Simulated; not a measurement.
# BaZnPF: crystal structure

BaZnPF in the tetragonal space group P4/nmm; a = 4.119 Å and c = 9.400 Å. This is the relaxed structure, by PBE with D3(BJ) dispersion.

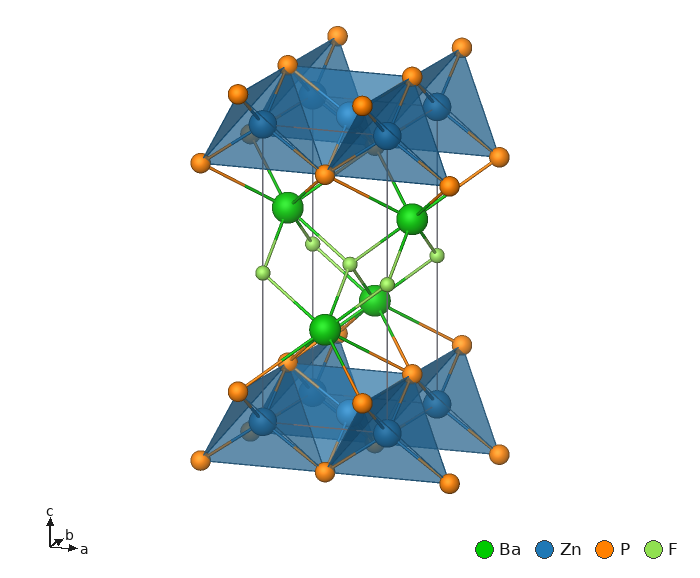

The Zn atoms sit inside the shaded polyhedra. The frame is the conventional cell. Atoms beyond the cell are drawn where they complete the neighbours of those inside.

Around each Ba lie four F and four P, at the corners of a distorted square antiprism, four at 2.61 Å and four at 3.36 Å. Around each Zn lie four P, at the corners of a tetrahedron, 2.50 Å away. The ZnP₄ tetrahedra share edges and corners with one another. Each P is bound to four Ba and four Zn. Each F is bound to four Ba. Taken together, the bonds run through the whole crystal in three dimensions.

The conventional cell holds 2 formula units in 159.5 Å³, which makes a density of 5.26 g/cm³.

Run time: 15 s on 8 threads of Arm Neoverse V2, shared host (cell relaxation, PBE-D3(BJ), BaZnPF, 8 atoms, k-mesh 7×7×3, cutoff 420 eV).
